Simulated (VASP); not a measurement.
## Au (Gold) with LDA: from relaxation to properties

What structure and properties does LDA give Au (Gold), and how near are they to the measured ones? The steps: relaxing cell and atoms (LDA), single point with fields (LDA), bands along the symmetry lines (LDA), total and projected DOS (LDA), volume scan with LDA, fit for LDA, elastic tensor by finite strains (LDA), core-level energies (LDA), bands along the symmetry lines (LDA + SOC) and ionic relaxation at fixed cell (LDA), changed input. Left out of this account: 1 further run (phonons: it ended without a result to show). The start is a cell from a database of measured crystal structures.

Method: LDA; plane waves and PAW (Au), in the first sound run; inputs show where later runs differ, in VASP 6.6.1.

**What experiment says.**

“Mechanisms for carbon adsorption on Au(110)-(2*1): A work function analysis” (2018, arxiv:1805.06931) quotes from earlier work for Au, fcc (bulk gold, literature value, 298 K): lattice constant a (cubic lattice constant) 4.078 Å [Literature room-temperature value quoted in the computational methods part; includes …].

For Au, fcc (earlier literature value), “Exploring toroidal anvil profiles for larger sample volumes above 4 Mbar” (2024, pmc:11102561) quotes earlier work: bulk modulus (ambient isothermal K0) 167 GPa [Literature ultrasonic value used as fixed fit input; rounded, table lists 166.7 GPa].

The database entry behind the starting cell differs from later determinations by our own check (about 0.15 % short), so it need not match the best structure at ambient conditions.

## 1. The starting structure

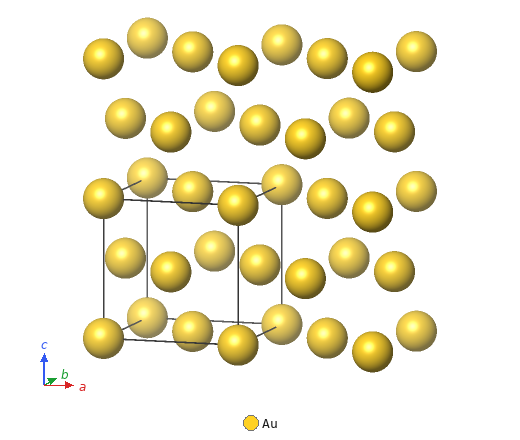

The cell as given, slightly off an axis (gold yellow). 2×1×2 cells are drawn. This picture shows the conventional cell, with its axes. Some periodic images of atoms are drawn too.

Coordinates:

```cif
data_structure
_symmetry_space_group_name_H-M 'Fm-3m'
_symmetry_Int_Tables_number 225
_cell_length_a 4.0720
_cell_length_b 4.0720
_cell_length_c 4.0720
_cell_angle_alpha 90.000
_cell_angle_beta 90.000
_cell_angle_gamma 90.000
_cell_volume 67.52
loop_
_atom_site_label
_atom_site_type_symbol
_atom_site_symmetry_multiplicity
_atom_site_Wyckoff_symbol
_atom_site_fract_x
_atom_site_fract_y
_atom_site_fract_z
_atom_site_occupancy
Au1 Au 4 a 0.00000 0.00000 0.00000 1
```

## 2. Relaxing cell and atoms (LDA)

Properties are meant for the cell that this level of theory prefers, so cell and atoms are relaxed first (ISIF = 3) until forces and stress are small; EDIFFG sets the threshold. LDA, the lowest rung, knows the local density alone.

INCAR

```
SYSTEM = Au
PREC = Accurate
ENCUT = 400
EDIFF = 1E-06
NELM = 100
ISMEAR = 1
SIGMA = 0.2
LREAL = .FALSE.
ALGO = Normal
GGA = CA
NBANDS = 11
LASPH = .TRUE.
LORBIT = 11
LWAVE = .FALSE.
LCHARG = .FALSE.
KPAR = 2
IBRION = 2
NSW = 60
ISIF = 3
EDIFFG = -0.01
```

POSCAR

```
Au
1.0
    0.0000000000      2.0360000000      2.0360000000
    2.0360000000      0.0000000000      2.0360000000
    2.0360000000      2.0360000000      0.0000000000
Au
1
Direct
    0.0000000000      0.0000000000      0.0000000000
```

KPOINTS

```
Automatic mesh
0
Gamma
8 8 8
0 0 0
```

PAW data sets: Au (LDA family, release 64).

Run with:

```bash
> mpirun -np 2 vasp_std
```

Log:

```text
[banner, memory and clock lines left out]
running    2 mpi-ranks, on    1 nodes
 distrk:  each k-point on    1 cores,    2 groups
 distr:  one band on    1 cores,    1 groups

 POSCAR found type information on POSCAR Au
 POSCAR found :  1 types and       1 ions
 LDA part: xc-table for (Slater(with rela. corr.)+CA(PZ))
 , standard interpolation
 POSCAR, INCAR and KPOINTS ok, starting setup
 FFT: planning ... GRIDC
 FFT: planning ... GRID_SOFT
 FFT: planning ... GRID
 WAVECAR not read
 entering main loop
       N       E                     dE             d eps       ncg     rms          rms(c)
DAV:   1     0.399855781203E+02    0.39986E+02   -0.47630E+03   686   0.704E+02
DAV:   2    -0.421187484167E+01   -0.44197E+02   -0.42192E+02   710   0.173E+02
DAV:   3    -0.472215245187E+01   -0.51028E+00   -0.50992E+00   728   0.182E+01
DAV:   4    -0.472368215445E+01   -0.15297E-02   -0.15297E-02   710   0.118E+00
DAV:   5    -0.472369284669E+01   -0.10692E-04   -0.10692E-04   731   0.948E-02    0.100E+01
DAV:   6    -0.442800672248E+01    0.29569E+00   -0.86378E-01   677   0.776E+00    0.622E+00
DAV:   7    -0.440570969696E+01    0.22297E-01   -0.66832E-02   716   0.210E+00    0.290E+00
DAV:   8    -0.440238455160E+01    0.33251E-02   -0.15992E-03   674   0.424E-01    0.237E-01
DAV:   9    -0.440238514564E+01   -0.59404E-06   -0.96439E-06   725   0.254E-02
   1 F= -.44023851E+01 E0= -.44023648E+01  d E =-.440239E+01
 curvature:   0.00 expect dE= 0.000E+00 dE for cont linesearch  0.000E+00
 trial: gam= 0.00000 g(F)=  0.301E-63 g(S)=  0.541E-02 ort = 0.000E+00 (trialstep = 0.100E+01)
 search vector abs. value=  0.541E-02
 bond charge predicted
       N       E                     dE             d eps       ncg     rms          rms(c)
DAV:   1    -0.449625777236E+01   -0.93873E-01   -0.17971E+00   650   0.131E+01    0.188E+00
DAV:   2    -0.440386776679E+01    0.92390E-01   -0.27859E-01   656   0.442E+00    0.731E-01
DAV:   3    -0.439979757532E+01    0.40702E-02   -0.16844E-02   704   0.106E+00    0.513E-01
DAV:   4    -0.439979107540E+01    0.64999E-05   -0.80561E-04   665   0.185E-01    0.646E-02
DAV:   5    -0.439978022151E+01    0.10854E-04   -0.13006E-05   695   0.312E-02    0.325E-03
DAV:   6    -0.439978179939E+01   -0.15779E-05   -0.26255E-07   498   0.324E-03    0.663E-04
DAV:   7    -0.439978188253E+01   -0.83137E-07   -0.34197E-08   346   0.128E-03
   2 F= -.43997819E+01 E0= -.43997922E+01  d E =0.260326E-02
 trial-energy change:    0.002603  1 .order    0.002691   -0.005407    0.010789
 step:   0.3411(harm=  0.3339)  dis= 0.00000  next Energy=    -4.403311 (dE=-0.926E-03)
 bond charge predicted
       N       E                     dE             d eps       ncg     rms          rms(c)
DAV:   1    -0.444488807037E+01   -0.45106E-01   -0.78298E-01   650   0.869E+00    0.121E+00
DAV:   2    -0.440517301807E+01    0.39715E-01   -0.11924E-01   656   0.291E+00    0.567E-01
DAV:   3    -0.440332879225E+01    0.18442E-02   -0.75733E-03   692   0.713E-01    0.398E-01
DAV:   4    -0.440330412144E+01    0.24671E-04   -0.26006E-04   662   0.112E-01    0.173E-02
DAV:   5    -0.440330647118E+01   -0.23497E-05   -0.71997E-06   749   0.199E-02    0.173E-03
DAV:   6    -0.440330707294E+01   -0.60176E-06   -0.24158E-07   379   0.341E-03
   3 F= -.44033071E+01 E0= -.44032980E+01  d E =-.921927E-03
 curvature:  -0.17 expect dE=-0.447E-08 dE for cont linesearch -0.447E-08
 trial: gam=-0.00222 g(F)=  0.521E-71 g(S)=  0.268E-07 ort = 0.120E-04 (trialstep = 0.868E+00)
 search vector abs. value=  0.100E-09
 reached required accuracy - stopping structural energy minimisation
```

It took 2.8 s on 2 MPI ranks of Intel Xeon 6975P-C (Granite Rapids), shared host; peak memory 0.21 GiB; 4.2 s of CPU time.

The logs omit lines about the potential files and the build; timing stands in the text.

Parts of OUTCAR (step 2):

```text
ion  position               nearest neighbor table
   1  0.000  0.000  0.000-

  LATTYP: Found a face centered cubic cell.
 ALAT       =     4.0720000000

 Subroutine GETGRP returns: Found 48 space group operations
 (whereof 48 operations were pure point group operations)

The static configuration has the point symmetry O_h .

 Found     29 irreducible k-points:

   k-points           NKPTS =     29   k-points in BZ     NKDIM =     29   number of bands    NBANDS=     11

   dimension x,y,z NGX =    20 NGY =   20 NGZ =   20
   dimension x,y,z NGXF=    40 NGYF=   40 NGZF=   40

   ENCUT  =  400.0 eV  29.40 Ry    5.42 a.u.   4.70  4.70  4.70*2*pi/ulx,y,z

   NELECT =      11.0000    total number of electrons

 k-points in reciprocal lattice and weights: Automatic mesh
   0.00000000  0.00000000  0.00000000       0.002
   0.12500000  0.00000000  0.00000000       0.016
   0.25000000  0.00000000  0.00000000       0.016
   0.37500000  0.00000000  0.00000000       0.016
   0.50000000  0.00000000  0.00000000       0.008
   0.12500000  0.12500000  0.00000000       0.012
   0.25000000  0.12500000  0.00000000       0.047
   0.37500000  0.12500000  0.00000000       0.047
   0.50000000  0.12500000  0.00000000       0.047
[...]
-0.37500000  0.50000000  0.12500000       0.023
  -0.25000000  0.50000000  0.25000000       0.012

 average (electrostatic) potential at core
       1 -64.0215

 E-fermi :   9.5849

 k-point     1 :       0.0000    0.0000    0.0000
  band No.  band energies     occupation
    ...
      2       4.8066      2.00000
      3       4.8066      2.00000
      4       4.8066      2.00000
      5       6.3995      2.00000
      6       6.3995      2.00000
      7      24.0691      0.00000
      8      28.1358      0.00000
      9      28.1358      0.00000
     10      28.1358      0.00000
     11      33.2251      0.00000

 k-point     2 :       0.1250    0.0000    0.0000
  band No.  band energies     occupation
    ...
      2       4.6466      2.00000
      3       4.9773      2.00000
      4       4.9773      2.00000
      5       6.3371      2.00000
      6       6.3371      2.00000
      7      24.5840      0.00000
      8      25.5971      0.00000
      9      28.7889      0.00000
     10      28.7889      0.00000
     11      33.2329      0.00000

 k-point     3 :       0.2500    0.0000    0.0000
  band No.  band energies     occupation
    ...
      2       4.6569      2.00000
      3       5.0991      2.00000
      4       5.0991      2.00000
      5       6.5650      2.00000
      6       6.5650      2.00000
      7      20.8835      0.00000
      8      25.1981      0.00000
      9      29.7163      0.00000
     10      29.7163      0.00000
     11      31.4554      0.00000

  Total       -0.0004302     -0.0004302     -0.0004302      0.0000000     -0.0000000      0.0000000
  in kB       -0.0412219     -0.0412219     -0.0412219      0.0000000     -0.0000000      0.0000000
  external PRESSURE =      -0.0412219 kB  Pullay stress =       0.0000000 kB

  energy-cutoff  :      400.00
  volume of cell :       16.72
      direct lattice vectors                 reciprocal lattice vectors
     0.000000000  2.029523161  2.029523161    -0.246363288  0.246363288  0.246363288
     2.029523161  0.000000000  2.029523161     0.246363288 -0.246363288  0.246363288
     2.029523161  2.029523161 -0.000000000     0.246363288  0.246363288 -0.246363288

 POSITION                                       TOTAL-FORCE (eV/Angst)
 -----------------------------------------------------------------------------------
      0.00000      0.00000      0.00000         0.000000      0.000000      0.000000
 -----------------------------------------------------------------------------------
    total drift:                                0.000000     -0.000000      0.000000

  FREE ENERGIE OF THE ION-ELECTRON SYSTEM (eV)
  ---------------------------------------------------
  free  energy   TOTEN  =        -4.4033070729 eV

  energy  without entropy=       -4.4032799993  energy(sigma->0) =       -4.40329805

 reached required accuracy - stopping structural energy minimisation

 total charge
# of ion       s       p       d       tot
------------------------------------------
    1        0.553   0.369   8.762   9.684

[... 3 further parts left out ...]
```

CONTCAR:

```
Au
   1.00000000000000
     0.0000000000000000    2.0295231611419049    2.0295231611419049
     2.0295231611419049    0.0000000000000000    2.0295231611419049
     2.0295231611419049    2.0295231611419049   -0.0000000000000000
  Au
     1
Direct
     0.0000000000000000    0.0000000000000000    0.0000000000000000
```

This run has no spin polarisation. Its electron count is odd, so without a moment it is a metal by construction. The k-mesh is coarse for a metal. The run keeps the 48 symmetry operations of its start, so it cannot find a distortion of lower symmetry.

Relaxation path:

```
step  energy less that of the first step (eV)  largest force (eV/Å)  pressure (GPa)  volume (Å³)
   1                                   0.0000                0.0000           -1.83        16.88
   2                                   0.0026                0.0000            3.76        16.41
   3                                  -0.0009                0.0000            0.00        16.72
```

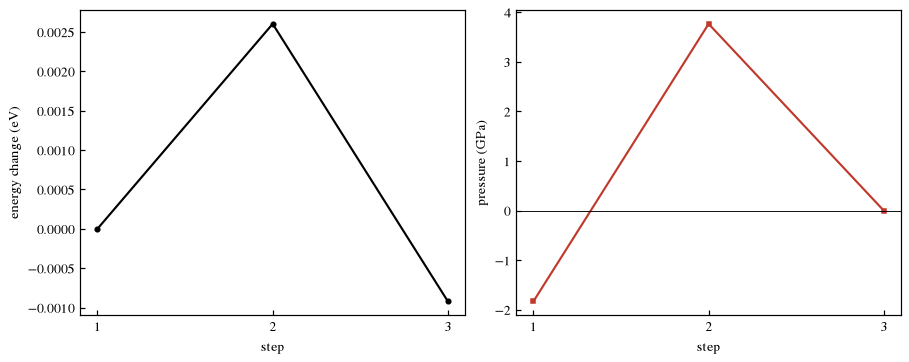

Energy and pressure along the relaxation.

```
conventional cell, symmetrised  before  after  change
                         a (Å)   4.072  4.059  -0.3 %
                         b (Å)   4.072  4.059  -0.3 %
                         c (Å)   4.072  4.059  -0.3 %
              volume (Å³/atom)   16.88  16.72  -1.0 %
```

The relaxed structure:

```cif
data_structure
_symmetry_space_group_name_H-M 'P 1'
_symmetry_Int_Tables_number 1
_cell_length_a 2.8702
_cell_length_b 2.8702
_cell_length_c 2.8702
_cell_angle_alpha 60.000
_cell_angle_beta 60.000
_cell_angle_gamma 60.000
_cell_volume 16.72
loop_
_atom_site_label
_atom_site_type_symbol
_atom_site_fract_x
_atom_site_fract_y
_atom_site_fract_z
_atom_site_occupancy
Au1 Au 0.00000 0.00000 0.00000 1
```

Numbers from this step:

* electrons: 11
* bands: 11
* irreducible k-points: 29
* symmetry operations: 48
* free energy (TOTEN): -4.403 eV
* Fermi energy: 9.585 eV
* pressure: -0.004122 GPa
* metallic: yes
* SCF cycles over all ionic steps: 22

It ends with forces that vanish by symmetry and a pressure of 0.00 GPa. The volume lies -1.0 % from that of the database's start, which holds the thermal and zero-point expansion of its experiment.

## 3. Single point with fields (LDA)

A single point on the relaxed cell gives a clean self-consistent state, with density, ELF and potential written out.

INCAR, as its differences from that of step 2:

```diff
@@ -14,7 +14,5 @@
 LWAVE = .FALSE.
-LCHARG = .FALSE.
-KPAR = 2
-IBRION = 2
-NSW = 60
-ISIF = 3
-EDIFFG = -0.01
+LCHARG = .TRUE.
+ISIF = 2
+LELF = .TRUE.
+LVHAR = .TRUE.
```

POSCAR

```
Au
1.0
    0.0000000000      2.0295231611      2.0295231611
    2.0295231611      0.0000000000      2.0295231611
    2.0295231611      2.0295231611      0.0000000000
Au
1
Direct
    0.0000000000      0.0000000000      0.0000000000
```

KPOINTS is that of step 2.

Run with:

```bash
> mpirun -np 2 vasp_std
```

Log:

```text
[banner, memory and clock lines left out]
running    2 mpi-ranks, on    1 nodes
 distrk:  each k-point on    2 cores,    1 groups
 distr:  one band on    1 cores,    2 groups

 POSCAR found type information on POSCAR Au
 POSCAR found :  1 types and       1 ions
 LDA part: xc-table for (Slater(with rela. corr.)+CA(PZ))
 , standard interpolation
|                                                                             |
|           W    W    AA    RRRRR   N    N  II  N    N   GGGG   !!!           |
|           W    W   A  A   R    R  NN   N  II  NN   N  G    G  !!!           |
|           W    W  A    A  R    R  N N  N  II  N N  N  G       !!!           |
|           W WW W  AAAAAA  RRRRR   N  N N  II  N  N N  G  GGG   !            |
|           WW  WW  A    A  R   R   N   NN  II  N   NN  G    G                |
|           W    W  A    A  R    R  N    N  II  N    N   GGGG   !!!           |
|                                                                             |
|     The number of bands has been changed from the values supplied in        |
|     The orbitals not found in the WAVECAR file will be initialized with     |
|     random numbers, which is usually adequate. For correlated               |
|     calculations, however, you should redo the groundstate calculation.     |
|     I found NBANDS = 11. Now, NBANDS = 12.                                  |
|                                                                             |

 POSCAR, INCAR and KPOINTS ok, starting setup
 FFT: planning ... GRIDC
 FFT: planning ... GRID_SOFT
 FFT: planning ... GRID
 WAVECAR not read
 entering main loop
       N       E                     dE             d eps       ncg     rms          rms(c)
DAV:   1     0.352593526835E+02    0.35259E+02   -0.47822E+03   808   0.655E+02
DAV:   2    -0.427844197596E+01   -0.39538E+02   -0.36862E+02   844   0.156E+02
DAV:   3    -0.472272451834E+01   -0.44428E+00   -0.44380E+00   832   0.155E+01
DAV:   4    -0.472412190531E+01   -0.13974E-02   -0.13973E-02   844   0.101E+00
DAV:   5    -0.472413164869E+01   -0.97434E-05   -0.97437E-05   864   0.799E-02    0.103E+01
DAV:   6    -0.442952487582E+01    0.29461E+00   -0.79567E-01   760   0.708E+00    0.637E+00
DAV:   7    -0.440656822942E+01    0.22957E-01   -0.65592E-02   796   0.200E+00    0.293E+00
DAV:   8    -0.440320582830E+01    0.33624E-02   -0.17250E-03   784   0.410E-01    0.254E-01
DAV:   9    -0.440320553897E+01    0.28933E-06   -0.10484E-05   812   0.250E-02    0.199E-02
DAV:  10    -0.440320554216E+01   -0.31913E-08   -0.10473E-06   732   0.694E-03
   1 F= -.44032055E+01 E0= -.44031964E+01  d E =-.273920E-04
```

Wall time 1.8 s (2 MPI ranks); peak memory 0.2 GiB.

From OUTCAR (step 3):

```text
  LATTYP: Found a face centered cubic cell.
 ALAT       =     4.0590463222

The static configuration has the point symmetry O_h .

 Found     29 irreducible k-points:

   k-points           NKPTS =     29   k-points in BZ     NKDIM =     29   number of bands    NBANDS=     12

   ENCUT  =  400.0 eV  29.40 Ry    5.42 a.u.   4.68  4.68  4.68*2*pi/ulx,y,z

   NELECT =      11.0000    total number of electrons

 E-fermi :   9.5849

 k-point     1 :       0.0000    0.0000    0.0000
  band No.  band energies     occupation
    ...
      2       4.8066      2.00000
      3       4.8066      2.00000
      4       4.8066      2.00000
      5       6.3996      2.00000
      6       6.3996      2.00000
      7      24.0692      0.00000
      8      28.1359      0.00000
      9      28.1359      0.00000
     10      28.1359      0.00000
     11      33.2252      0.00000
    ...

 k-point     2 :       0.1250    0.0000    0.0000
  band No.  band energies     occupation
    ...
      2       4.6466      2.00000
      3       4.9773      2.00000
      4       4.9773      2.00000
      5       6.3371      2.00000
      6       6.3371      2.00000
      7      24.5841      0.00000
      8      25.5972      0.00000
      9      28.7889      0.00000
     10      28.7889      0.00000
     11      33.2329      0.00000
    ...

  Total       -0.0019547     -0.0019547     -0.0019547     -0.0000000      0.0000000      0.0000000
  in kB       -0.1873187     -0.1873187     -0.1873187     -0.0000000      0.0000000      0.0000000
  external PRESSURE =      -0.1873187 kB  Pullay stress =       0.0000000 kB

  energy-cutoff  :      400.00
  volume of cell :       16.72
      direct lattice vectors                 reciprocal lattice vectors
     0.000000000  2.029523161  2.029523161    -0.246363288  0.246363288  0.246363288
     2.029523161  0.000000000  2.029523161     0.246363288 -0.246363288  0.246363288
     2.029523161  2.029523161  0.000000000     0.246363288  0.246363288 -0.246363288

 POSITION                                       TOTAL-FORCE (eV/Angst)
 -----------------------------------------------------------------------------------
      0.00000      0.00000      0.00000         0.000000      0.000000      0.000000
 -----------------------------------------------------------------------------------
    total drift:                                0.000000      0.000000      0.000000

  FREE ENERGIE OF THE ION-ELECTRON SYSTEM (eV)
  ---------------------------------------------------
  free  energy   TOTEN  =        -4.4032055422 eV

  energy  without entropy=       -4.4031781501  energy(sigma->0) =       -4.40319641

[... 5 parts as in an earlier step ...]

[... 5 further parts left out ...]
```

This step gave:

* SCF cycles: 10
* bands: 12
* pressure: -0.01873 GPa

Valence electrons inside each PAW sphere by angular momentum. Sphere charges, by row:

```
atom  s (e)  p (e)  d (e)  tot (e)
 Au1  0.553  0.369  8.762    9.684
```

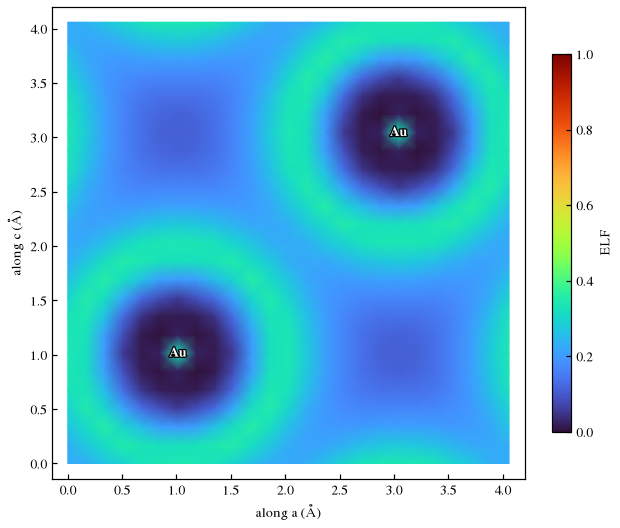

ELF in the ac plane of the conventional cell at fractional y = 0.000, with atoms of Au within 0.2 Å of it. It is the smooth field of the valence electrons, not physical close to the nuclei. The map starts off the cell's origin, so that atoms lie inside it.

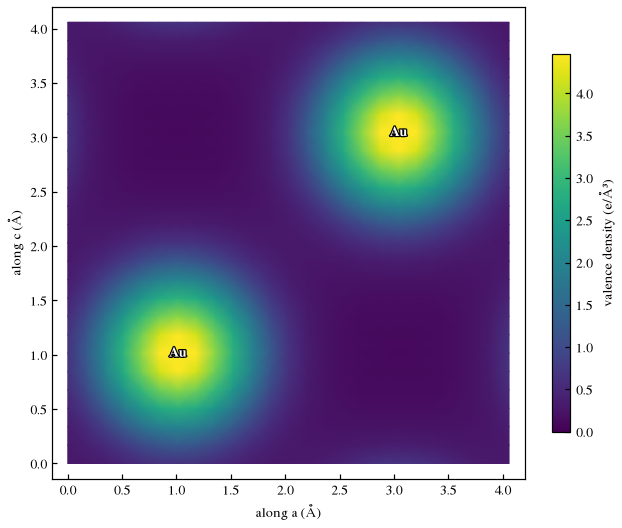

Valence density in the ac plane of the conventional cell at fractional y = 0.000, with atoms of Au within 0.2 Å of it. It is the smooth field of the valence electrons, not physical close to the nuclei. The map starts off the cell's origin, so that atoms lie inside it.

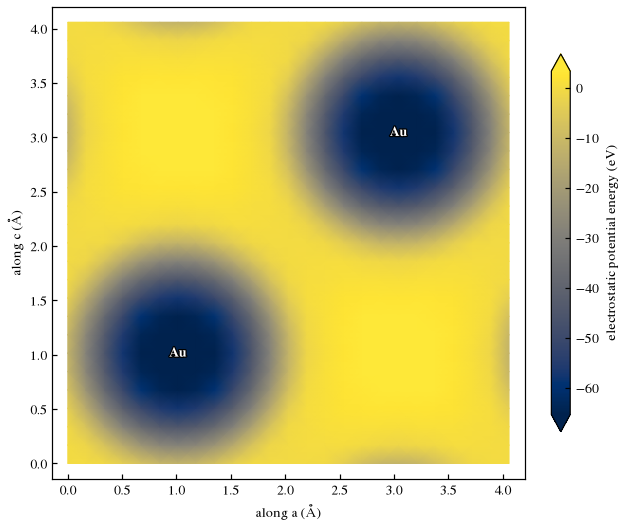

Electrostatic potential energy in the ac plane of the conventional cell at fractional y = 0.000, with atoms of Au within 0.2 Å of it. With pseudopotentials it is smooth inside the atoms' cores, unlike the true potential. The map starts off the cell's origin, so that atoms lie inside it.

In this run the pressure is -0.02 GPa, small enough to go on.

(Continued in part 2 of 5.)

[Lines on the potential files, build, host, timing and source positions are cut from VASP's logs without a mark.]

[Logs are printed without paths, hosts, clocks, repeated set-up lines and the standing remarks that a program may print on its own settings, such as how far it seeks lower states.]

[Hosts, paths, dates, database ids (printed as entryN), source tags and the programs' standing remarks are cut or masked in the printed files.]

[A measured line is paired with the nearest computed mode of its activity, which favours agreement.]

[In band tables of VASP the shares of atoms and orbitals are scaled to a sum of 1 inside the atoms' spheres.]
